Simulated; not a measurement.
# CH5FGeSSi: single points with varied inputs

Aim: run CH5FGeSSi under a spread of inputs, and see what each costs and gives.

The runs use an electronic-structure code, Gaussian basis; the settings change from run to run.

## (1) The geometry

The geometry comes from an earlier relaxation with PBE0-D4 in a triple-zeta def2 set; it is a stationary point, not always the lowest conformer.

10 atoms, charge 0, spin multiplicity 1.

Atoms are counted from 1 here; the program's logs count them from 0.

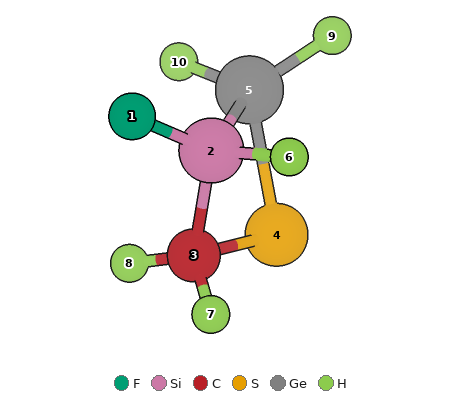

The geometry (fluorine teal, silicon pink, carbon red, sulfur amber, germanium grey, hydrogen green); atoms are numbered from 1 in the order of the file.

## (2) rPW86-PBE/def2-mTZVPP

This run has atoms shaken by 0.08 Å, D3(BJ) dispersion, high accuracy.

The input, in.yaml:

```yaml
crystal:
  periodic: [false, false, false]
  atoms:
    - {symbol: F, position_ang: [-2.322295, -0.233479, -0.255092]}
    - {symbol: Si, position_ang: [-1.000765, -0.014027, 0.470142]}
    - {symbol: C, position_ang: [0.361761, -1.487958, 0.084505]}
    - {symbol: S, position_ang: [1.713667, -0.461735, 0.184718]}
    - {symbol: Ge, position_ang: [0.467326, 1.351930, -0.673902]}
    - {symbol: H, position_ang: [-1.059703, 0.458335, 1.948008]}
    - {symbol: H, position_ang: [0.079015, -2.064753, 1.066674]}
    - {symbol: H, position_ang: [0.158901, -1.830326, -0.756395]}
    - {symbol: H, position_ang: [1.252328, 2.790884, -0.030968]}
    - {symbol: H, position_ang: [0.743253, 1.362534, -2.319506]}
basis:
  gaussian: {orbitals: def2-mTZVPP}
hamiltonian: {xc: {name: rPW86-PBE}, dispersion: d3bj}
accuracy: high
output: {forces: true}
```

Launch:

```console
dft run in.yaml --threads 4 --pin off --events-out ev --progress --plain --max-ram 10444MiB
```

Standard output (excerpt; [...] marks lines left out):

```text
Functional definition: rPW86-PBE
  name "rPW86-PBE"
  cite "Murray, Lee & Langreth, J. Chem. Theory Comput. 5, 2754 (2009) doi:10.1021/ct900365q"
  cite "Perdew, Burke & Ernzerhof, Phys. Rev. Lett. 77, 3865 (1996) doi:10.1103/PhysRevLett.77.3865"
  parent pbe
[...]
3189 factors; integrals over basis functions are off by at most 9.7e-9 eV
[...]
mean field -79115.07240149 eV, -2907.4252846327 hartree, gradient 2.8e-8 eV, S^2 0.000000; 0 other end points of the search recorded, 0 dependent functions left out
[...]
reference -79115.07241566 eV, -2907.4252851534 hartree; 41, 41 occupied and 117, 117 virtual orbitals, 3189 factors
Total energy: -79115.36750045 eV, -2907.4361293193 hartree
Atom 0 at    -2.322295    -0.233479    -0.255092 Å, force    -4.224735    -0.565249    -1.501235 eV/Å
Atom 1 at    -1.000765    -0.014027     0.470142 Å, force     4.112536    -0.234601     1.785656 eV/Å
Atom 2 at     0.361761    -1.487958     0.084505 Å, force    -2.893024     2.596504    10.030327 eV/Å
Atom 3 at     1.713667    -0.461735     0.184718 Å, force     2.800182     2.032560     0.235298 eV/Å
Atom 4 at     0.467326     1.351930    -0.673902 Å, force     2.587926     2.063147    -0.735431 eV/Å
Atom 5 at    -1.059703     0.458335     1.948008 Å, force    -0.121205    -0.527694    -0.852748 eV/Å
Atom 6 at     0.079015    -2.064753     1.066674 Å, force     1.071439     0.028854    -1.975689 eV/Å
Atom 7 at     0.158901    -1.830326    -0.756395 Å, force    -1.857106    -3.991098    -7.471852 eV/Å
Atom 8 at     1.252328     2.790884    -0.030968 Å, force    -1.037935    -1.457926    -0.803380 eV/Å
Atom 9 at     0.743253     1.362534    -2.319506 Å, force    -0.438077     0.055502     1.289054 eV/Å
Dipole moment:    -0.386391    -0.009252     0.072120 e Å
```

Wall time 9.5 s (4 threads of Intel Xeon Platinum 8488C, shared host); peak memory 0.8 GiB.

Largest force 10.757 eV/Å, dipole 1.89 D.

## (3) wB97M-V/def2-SVP

Options: density fitting with cc-pVTZ-jkfit.

The input, in.yaml:

```yaml
crystal:
  periodic: [false, false, false]
  atoms:
    - {symbol: F, position_ang: [-2.490891, -0.170893, -0.139072]}
    - {symbol: Si, position_ang: [-1.004236, 0.032128, 0.422613]}
    - {symbol: C, position_ang: [0.186475, -1.392507, 0.179456]}
    - {symbol: S, position_ang: [1.713496, -0.372973, 0.299345]}
    - {symbol: Ge, position_ang: [0.615300, 1.384336, -0.616546]}
    - {symbol: H, position_ang: [-1.109795, 0.374705, 1.861004]}
    - {symbol: H, position_ang: [0.189204, -2.143665, 0.970484]}
    - {symbol: H, position_ang: [0.127273, -1.888495, -0.789734]}
    - {symbol: H, position_ang: [1.093740, 2.722765, -0.035990]}
    - {symbol: H, position_ang: [0.762634, 1.403301, -2.148761]}
basis:
  gaussian: {orbitals: def2-SVP, fitting: {mean_field: cc-pVTZ-jkfit}}
hamiltonian: {xc: {name: wB97M-V}}
output: {forces: true}
```

Launched as before.

Standard output (excerpt; [...] marks lines left out):

```text
Functional definition: wB97M-V
  name "wB97M-V"
  cite "Mardirossian & Head-Gordon, J. Chem. Phys. 144, 214110 (2016) doi:10.1063/1.4952647"
  cite "Becke, J. Chem. Phys. 107, 8554 (1997) doi:10.1063/1.475007"
  cite "Vydrov & Van Voorhis, J. Chem. Phys. 133, 244103 (2010) doi:10.1063/1.3521275"
  # Of w^i u^j: cxij and so on, Table III.
[...]
  gx(w, u) = 1 - cx + cx01*u + cx10*w
  gss(w, u) = css00 + css04*u^4 + css10*w + css20*w^2 + css43*w^4*u^3
  gos(w, u) = cos00 + cos10*w + (cos20 + cos21*u)*w^2 + (cos60 + cos61*u)*w^6
[...]
      + integral(e_c_pw_mod_opposite_spin*gos(b97_w_opposite, b97_u_opposite)) + vv10(b, c)
757 factors; integrals over basis functions are off by at most 1.3e-1 eV
757 factors; integrals over basis functions are off by at most 3.2e-7 eV
[...]
Atom 0 at    -2.490891    -0.170893    -0.139072 Å, force    -0.918360    -0.097496    -0.360535 eV/Å
Atom 1 at    -1.004236     0.032128     0.422613 Å, force     0.764998     0.187944     0.363842 eV/Å
Atom 2 at     0.186475    -1.392507     0.179456 Å, force    -0.068736     0.174266     0.026559 eV/Å
Atom 3 at     1.713496    -0.372973     0.299345 Å, force     0.393778     0.054565     0.066038 eV/Å
Atom 4 at     0.615300     1.384336    -0.616546 Å, force    -0.052659     0.104492    -0.095206 eV/Å
Atom 5 at    -1.109795     0.374705     1.861004 Å, force    -0.002539     0.012528     0.001613 eV/Å
Atom 6 at     0.189204    -2.143665     0.970484 Å, force    -0.025698    -0.216533     0.189944 eV/Å
Atom 7 at     0.127273    -1.888495    -0.789734 Å, force    -0.046105    -0.156672    -0.253530 eV/Å
Atom 8 at     1.093740     2.722765    -0.035990 Å, force    -0.026399    -0.061396    -0.014528 eV/Å
Atom 9 at     0.762634     1.403301    -2.148761 Å, force    -0.018279    -0.001697     0.075802 eV/Å
Dipole moment:    -0.066504     0.069638    -0.045864 e Å
```

Run time: 3.4 s. Hardware: 4 threads of Intel Xeon Platinum 8488C, shared host.

Largest force 0.991 eV/Å, dipole 0.51 D.

## (4) wB97/def2-SVPD

Options: multiplicity 3, finite nuclei.

Edit in.yaml of step 3 so:

```diff
@@ -14,4 +14,5 @@
 basis:
-  gaussian: {orbitals: def2-SVP, fitting: {mean_field: cc-pVTZ-jkfit}}
-hamiltonian: {xc: {name: wB97M-V}}
+  gaussian: {orbitals: def2-SVPD, nuclear_model: gaussian}
+magnetization: {spin_polarized: true, initial_magnetization: 2}
+hamiltonian: {xc: {name: wB97}}
 output: {forces: true}
```

Same command.

Standard output (excerpt; [...] marks lines left out):

```text
Functional definition: wB97
  name "wB97"
  cite "Chai & Head-Gordon, J. Chem. Phys. 128, 084106 (2008) doi:10.1063/1.2834918"
  cite "Becke, J. Chem. Phys. 107, 8554 (1997) doi:10.1063/1.475007"
[...]
  # The coefficients of nought are those of the uniform gas.
[...]
      + integral(e_c_pw_opposite_spin*poly(b97_u_opposite, 1, cos1, cos2, cos3, cos4))
1581 factors; their error is unknown
724 factors; integrals over basis functions are off by at most 3.2e-5 eV
[...]
mean field -79051.11202460 eV, -2905.0747841360 hartree, gradient 1.9e-5 eV, S^2 2.009706; 6 other end points of the search recorded, 0 dependent functions left out
[...]
reference -79051.11201636 eV, -2905.0747838329 hartree; 42, 40 occupied and 130, 132 virtual orbitals, 1581 factors
Total energy: -79051.11201636 eV, -2905.0747838329 hartree
Atom 0 at    -2.490891    -0.170893    -0.139072 Å, force    -1.169869    -0.413466    -0.520710 eV/Å
Atom 1 at    -1.004236     0.032128     0.422613 Å, force     0.878120     1.563970     0.011350 eV/Å
Atom 2 at     0.186475    -1.392507     0.179456 Å, force     0.960447     0.231829     0.775393 eV/Å
Atom 3 at     1.713496    -0.372973     0.299345 Å, force     1.882274    -4.698680     1.862555 eV/Å
Atom 4 at     0.615300     1.384336    -0.616546 Å, force    -2.360366     4.209594    -2.097365 eV/Å
Atom 5 at    -1.109795     0.374705     1.861004 Å, force    -0.044810    -0.152003     0.130849 eV/Å
Atom 6 at     0.189204    -2.143665     0.970484 Å, force     0.150547    -0.337559     0.124310 eV/Å
Atom 7 at     0.127273    -1.888495    -0.789734 Å, force     0.076518    -0.033413    -0.502871 eV/Å
Atom 8 at     1.093740     2.722765    -0.035990 Å, force    -0.099986    -0.234879     0.019650 eV/Å
Atom 9 at     0.762634     1.403301    -2.148761 Å, force    -0.272875    -0.135393     0.196839 eV/Å
Dipole moment:     0.261313    -0.641509     0.217176 e Å
```

Run time: 25 s. Hardware: 4 threads of Intel Xeon Platinum 8488C, shared host; peak memory 1.1 GiB.

Largest force 5.393 eV/Å, dipole 3.49 D, ⟨S²⟩ 2.010.

## (5) B3LYP/def2-SVP

This run has relativity set to scalar.

Edit in.yaml of step 4 so:

```diff
@@ -14,5 +14,4 @@
 basis:
-  gaussian: {orbitals: def2-SVPD, nuclear_model: gaussian}
-magnetization: {spin_polarized: true, initial_magnetization: 2}
-hamiltonian: {xc: {name: wB97}}
+  gaussian: {orbitals: def2-SVP}
+hamiltonian: {xc: {name: B3LYP}, pseudopotentials: {relativity: scalar}}
 output: {forces: true}
```

The command is unchanged.

Standard output (excerpt; [...] marks lines left out):

```text
Functional definition: B3LYP
  name "B3LYP"
  cite "Stephens, Devlin, Chabalowski & Frisch, J. Phys. Chem. 98, 11623 (1994) doi:10.1021/j100096a001"
  cite "Becke, Phys. Rev. A 38, 3098 (1988) doi:10.1103/PhysRevA.38.3098"
  cite "Lee, Yang & Parr, Phys. Rev. B 37, 785 (1988) doi:10.1103/PhysRevB.37.785"
  cite "Vosko, Wilk & Nusair, Can. J. Phys. 58, 1200 (1980) doi:10.1139/p80-159"
[...]
1168 factors; integrals over basis functions are off by at most 1.4e-3 eV
[...]
mean field -79564.47824298 eV, -2923.9406446892 hartree, gradient 4.5e-5 eV, S^2 0.000000; 0 other end points of the search recorded, 0 dependent functions left out
[...]
reference -79564.47850737 eV, -2923.9406544053 hartree; 41, 41 occupied and 80, 80 virtual orbitals, 1168 factors
Total energy: -79564.47850737 eV, -2923.9406544053 hartree
Relativity: scalar
Atom 0 at    -2.490891    -0.170893    -0.139072 Å, force    -1.045013    -0.120638    -0.398160 eV/Å
Atom 1 at    -1.004236     0.032128     0.422613 Å, force     0.584081     0.215235     0.405272 eV/Å
Atom 2 at     0.186475    -1.392507     0.179456 Å, force    -0.125164     0.032458     0.007122 eV/Å
Atom 3 at     1.713496    -0.372973     0.299345 Å, force     0.791030    -0.082098     0.166091 eV/Å
Atom 4 at     0.615300     1.384336    -0.616546 Å, force    -0.122825     0.305919    -0.166872 eV/Å
Atom 5 at    -1.109795     0.374705     1.861004 Å, force    -0.028064     0.035584     0.077813 eV/Å
Atom 6 at     0.189204    -2.143665     0.970484 Å, force    -0.015775    -0.252501     0.226251 eV/Å
Atom 7 at     0.127273    -1.888495    -0.789734 Å, force    -0.054190    -0.190467    -0.284902 eV/Å
Atom 8 at     1.093740     2.722765    -0.035990 Å, force     0.018782     0.029584    -0.001183 eV/Å
Atom 9 at     0.762634     1.403301    -2.148761 Å, force    -0.002861     0.026923    -0.031430 eV/Å
Dipole moment:    -0.055879     0.041030    -0.035174 e Å
```

It took 1.6 s on 4 threads of Intel Xeon Platinum 8488C, shared host.

Largest force 1.125 eV/Å, dipole 0.37 D.

## (6) B2PLYP/ANO-RCC-VTZP

Edit in.yaml of step 5 so:

```diff
@@ -14,4 +14,4 @@
 basis:
-  gaussian: {orbitals: def2-SVP}
-hamiltonian: {xc: {name: B3LYP}, pseudopotentials: {relativity: scalar}}
+  gaussian: {orbitals: ANO-RCC-VTZP}
+hamiltonian: {xc: {name: B2PLYP}}
 output: {forces: true}
```

Same command.

Standard output (excerpt; [...] marks lines left out):

```text
Functional definition: B2PLYP
  name "B2PLYP"
  cite "Grimme, J. Chem. Phys. 124, 034108 (2006) doi:10.1063/1.2148954"
  cite "Becke, Phys. Rev. A 38, 3098 (1988) doi:10.1103/PhysRevA.38.3098"
  cite "Lee, Yang & Parr, Phys. Rev. B 37, 785 (1988) doi:10.1103/PhysRevB.37.785"
[...]
1459 factors; integrals over basis functions are off by at most 1.3e-3 eV
[...]
mean field -79685.66518844 eV, -2928.3941827912 hartree, gradient 5.3e-6 eV, S^2 0.000000; 0 other end points of the search recorded, 0 dependent functions left out
21 core orbitals not correlated: weight in the atoms' cores, before any rotation towards them, 1.000 or more for the frozen orbitals, at most 0.000 for the correlated occupied ones
reference -79685.66541046 eV, -2928.3941909505 hartree; 20, 20 occupied and 200, 200 virtual orbitals, 1459 factors
second order -39.84764373 eV of doubles, -0.00000000 eV of singles
[...]
Relativity: scalar
Atom 0 at    -2.490891    -0.170893    -0.139072 Å, force    -0.357284    -0.035517    -0.136751 eV/Å
Atom 1 at    -1.004236     0.032128     0.422613 Å, force     0.197629     0.124661     0.287521 eV/Å
Atom 2 at     0.186475    -1.392507     0.179456 Å, force    -0.182244    -0.278861    -0.043489 eV/Å
Atom 3 at     1.713496    -0.372973     0.299345 Å, force     0.447483    -0.015023     0.071427 eV/Å
Atom 4 at     0.615300     1.384336    -0.616546 Å, force    -0.008116     0.366837    -0.227401 eV/Å
Atom 5 at    -1.109795     0.374705     1.861004 Å, force    -0.002756    -0.026139    -0.145400 eV/Å
Atom 6 at     0.189204    -2.143665     0.970484 Å, force     0.001486     0.072725    -0.082331 eV/Å
Atom 7 at     0.127273    -1.888495    -0.789734 Å, force     0.004762     0.044922     0.101933 eV/Å
Atom 8 at     1.093740     2.722765    -0.035990 Å, force    -0.080330    -0.254183    -0.117337 eV/Å
Atom 9 at     0.762634     1.403301    -2.148761 Å, force    -0.020630     0.000578     0.291828 eV/Å
Dipole moment:    -0.045995     0.050816    -0.050577 e Å
```

Wall time 26 s (4 threads of Intel Xeon Platinum 8488C, shared host); peak memory 1.1 GiB.

Largest force 0.453 eV/Å, dipole 0.41 D.

(Continued in part 2 of 2.)
